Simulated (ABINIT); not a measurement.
# MgTe: crystal structure

MgTe, hexagonal, space group P6₃mc (No. 186); a = 4.614 Å and c = 7.498 Å. Cell and atoms were relaxed with PBE in ABINIT.

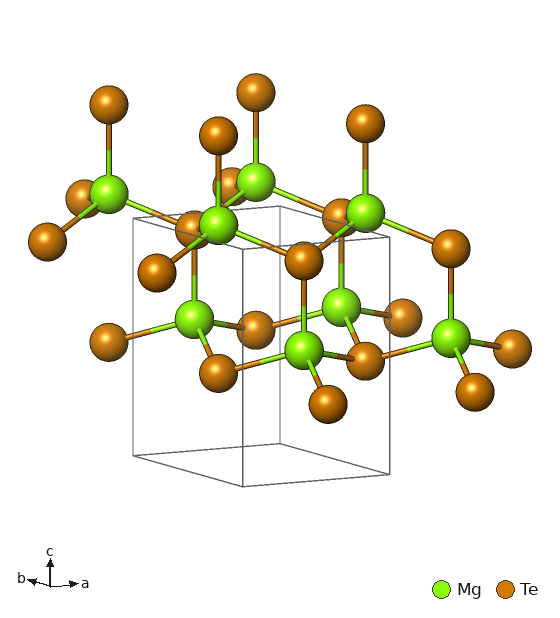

Thin lines mark the conventional cell. Atoms beyond the cell are drawn where they complete the neighbours of those inside.

## Read from the plot

1. By how many Te atoms is Mg surrounded, and in which shape?
2. And seen from Te: to which atoms is it bound?
3. Which formula do these two numbers give?

## Answers

1. Four Te, at the corners of a regular tetrahedron, 2.82 Å away.
2. To four Mg.
3. Each Mg has 4 bonds to Te and each Te has 4 to Mg, so there is 4/4 = 1 Te for each Mg: MgTe.

Measured cost: 3.4 min on 4 MPI ranks of Intel Xeon Platinum 8488C (Sapphire Rapids), shared host (ABINIT, relax cell and atoms, PBE, MgTe, 4 atoms, k-mesh 6×6×4, cutoff 544.2 eV).
